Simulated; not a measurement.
**Run report: C₃₂H, single-point calculation (part 1 of 3)**

- system: C₃₂H (slab, 33 atoms in the cell)
- method: DFT PBE+D3(BJ), scalar-relativistic, plane waves, PAW, PAW set soft_1, spin-polarised

The structure derives from an entry of the Crystallography Open Database. Figures and captions count atoms from 1; the log counts them from 0 in places.

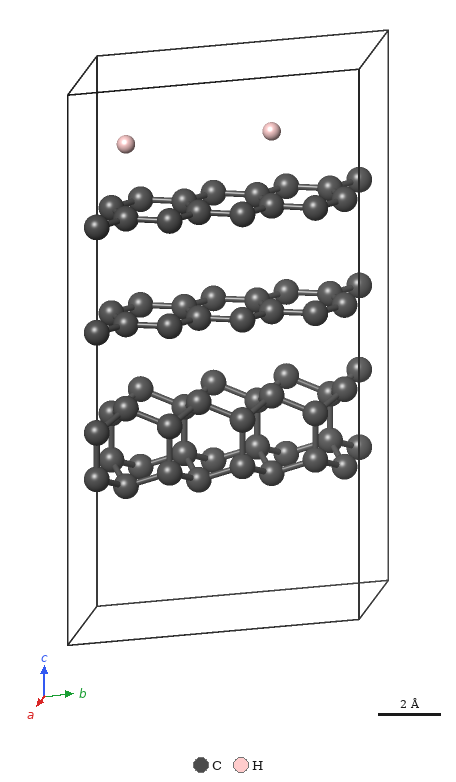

**Figure 1.** The input geometry (ball-and-stick view of the 1 × 2 repeat of the cell, with the vacuum cut short, seen slightly off an axis). An atom can appear more than once, as a periodic image.

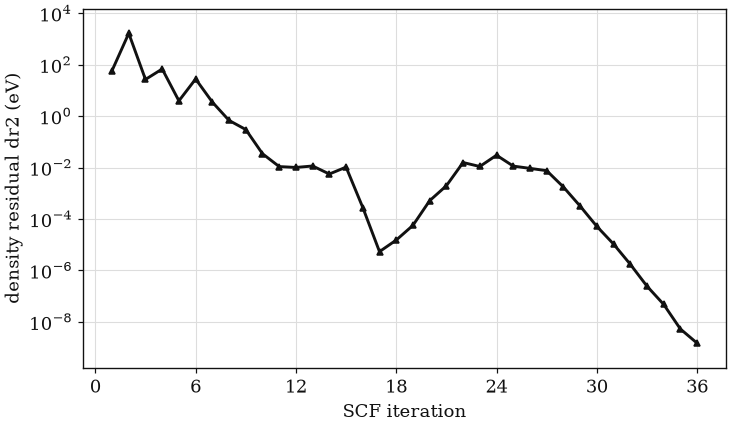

**Figure 2.** Convergence of the self-consistent field: density residual dr2 against the SCF iteration. The residual falls unevenly and jumps up by a factor of two or more 9 times on the way down.

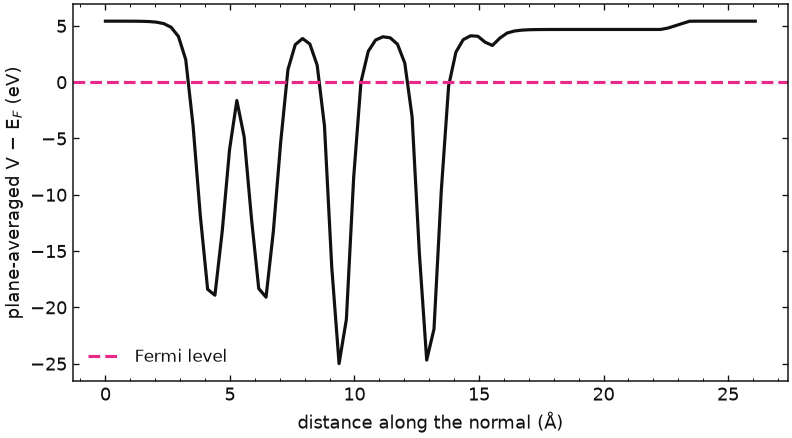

**Figure 3.** Plane average of the electrostatic potential energy of an electron across the cell, from the Fermi level. The vacuum level lies 4.67 eV above the Fermi level on the upper side and 5.41 eV on the lower.

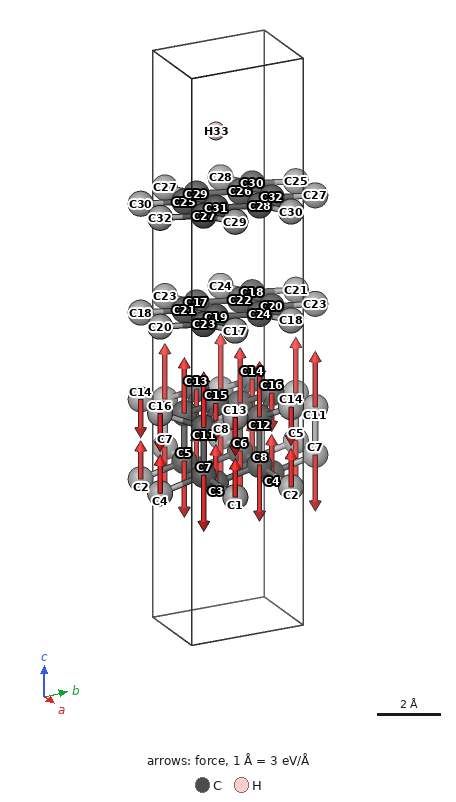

**Figure 4.** Forces on the atoms as red arrows (ball-and-stick view of the cell of the calculation, with the vacuum cut short, seen slightly off an axis; neighbours outside the cell are drawn fainter; atoms are numbered from 1 in the order of the input); the smallest are left out. The largest act on C5, C6, C7, C8 (5.59 eV/Å); C9, C10, C11, C12 (5.51 eV/Å); C13, C14, C15, C16 (3.84 eV/Å); C1, C2, C3, C4 (3.83 eV/Å). The geometry is not a stationary point of this energy.

These pictures come from the run below.

**Input**
```yaml
crystal:
  lattice:
    - [5.0023994477, 0.0, 0.0]
    - [-2.5011997238, 4.3322050016, 0.0]
    - [0.0, 0.0, 26.3857684569]
  atoms:
    - { symbol: C, position: [0.1666666667, 0.3333333333, 0.1515968734] }
    - { symbol: C, position: [0.1666666667, 0.8333333333, 0.1515968734] }
    - { symbol: C, position: [0.6666666667, 0.3333333333, 0.1515968734] }
    - { symbol: C, position: [0.6666666667, 0.8333333333, 0.1515968734] }
    - { symbol: C, position: [0.3333333333, 0.1666666667, 0.1714068935] }
    - { symbol: C, position: [0.3333333333, 0.6666666667, 0.1714068935] }
    - { symbol: C, position: [0.8333333333, 0.1666666667, 0.1714068935] }
    - { symbol: C, position: [0.8333333333, 0.6666666667, 0.1714068935] }
    - { symbol: C, position: [0.3333333333, 0.1666666667, 0.2304902725] }
    - { symbol: C, position: [0.3333333333, 0.6666666667, 0.2304902725] }
    - { symbol: C, position: [0.8333333333, 0.1666666667, 0.2304902725] }
    - { symbol: C, position: [0.8333333333, 0.6666666667, 0.2304902725] }
    - { symbol: C, position: [0.1666666667, 0.3333333333, 0.2503002926] }
    - { symbol: C, position: [0.1666666667, 0.8333333333, 0.2503002926] }
    - { symbol: C, position: [0.6666666667, 0.3333333333, 0.2503002926] }
    - { symbol: C, position: [0.6666666667, 0.8333333333, 0.2503002926] }
    - { symbol: C, position: [0.1666666667, 0.3333333333, 0.3575331462] }
    - { symbol: C, position: [0.1666666667, 0.8333333333, 0.3575331462] }
    - { symbol: C, position: [0.6666666667, 0.3333333333, 0.3575331462] }
    - { symbol: C, position: [0.6666666667, 0.8333333333, 0.3575331462] }
    - { symbol: C, position: [0.3333333333, 0.1666666667, 0.3580342234] }
    - { symbol: C, position: [0.3333333333, 0.6666666667, 0.3580342234] }
    - { symbol: C, position: [0.8333333333, 0.1666666667, 0.3580342234] }
    - { symbol: C, position: [0.8333333333, 0.6666666667, 0.3580342234] }
    - { symbol: C, position: [0.3333333333, 0.1666666667, 0.4921504742] }
    - { symbol: C, position: [0.3333333333, 0.6666666667, 0.4921504742] }
    - { symbol: C, position: [0.8333333333, 0.1666666667, 0.4921504742] }
    - { symbol: C, position: [0.8333333333, 0.6666666667, 0.4921504742] }
    - { symbol: C, position: [0.1666666667, 0.3333333333, 0.4921184894] }
    - { symbol: C, position: [0.1666666667, 0.8333333333, 0.4921184894] }
    - { symbol: C, position: [0.6666666667, 0.3333333333, 0.4921184894] }
    - { symbol: C, position: [0.6666666667, 0.8333333333, 0.4921184894] }
    - { symbol: H, position: [0.6666666667, 0.3333333333, 0.58689852], spin: 1.0 }
basis:
  ecutwfc: 420
kpoints:
  mp_grid: { grid: [6, 6, 1] }
hamiltonian:
  xc: pbe
  pseudopotentials: { kind: paw, paw: { folder: soft_1 } }
  dispersion: d3bj
scf:
  occupations: { method: gaussian, width: 0.05 }
output:
  forces: true
  eigenvalues: true
  populations: true
magnetization:
  spin_polarized: true
efield:
  axis: 3
  dipole_correction: true
  ramp_width: 0.04
```

Launch command:
```bash
dft run input.yaml --threads 4 --pin off --max-ram 12288MiB --backend cpu --events-out ev --progress --plain --runs-dir out
```

**The program's output**
```
Engine: dft, aarch64-unknown-linux-gnu
Pseudopotentials: kind: paw
Pseudopotential: C, paw, valence charge 4, recommended cutoff 420 eV (normal), [file]
Pseudopotential: H, paw, valence charge 1, recommended cutoff 420 eV (normal), [file]
Functional definition: PBE
  parameter kappa = 0.804
  parameter beta = 0.06672455060314922
  exchange = pbe_x(kappa = kappa, mu = beta*pi^2/3)
  correlation = pbe_c(beta = beta)
Crystal: 33 atoms, lattice volume = 571.817 Å³
Basis set: ecut = 420 eV, 11267 PW (Γ), exchange–correlation on 72×72×360 points (8 copies of the dense FFT grid, shifted against one another)
Bands: 98, of which v1, the nominal top of the filled ones, is band 65 counted from 1 (64 counted from 0)
Symmetry: 6 space group operations
k-points: 7 of 36 (time reversal used)
Non-local potential: C, projectors of the file, l = 0: 2, l = 1: 2, l = 2: 1
Non-local potential: H, projectors of the file, l = 0: 2, l = 1: 1
PAW form: soft (Blöchl's): semilocal exchange-correlation on the pseudo side does not see the compensation charge
PAW one-centre angular grid: C, 110 points (default); XC on 64 Gauss nodes
PAW one-centre angular grid: H, 110 points (default); XC on 64 Gauss nodes
Starting moments: Σ|m| = 1 μB on 1 of 33 sites
Initial wavefunctions: pseudopotential atomic-orbital guess
Functional: x = pbe(κ = 0.804, μ = 0.2195149727645171), c = pbe(β = 0.06672455060314922)
```

Time and hardware: the PBE+D3(BJ) single point behind this (33 atoms in its input) needed 83 s on 4 threads of Arm Neoverse V1, with a peak memory of 1.6 GiB. The host was shared, so the time is rough. The program was a development build.
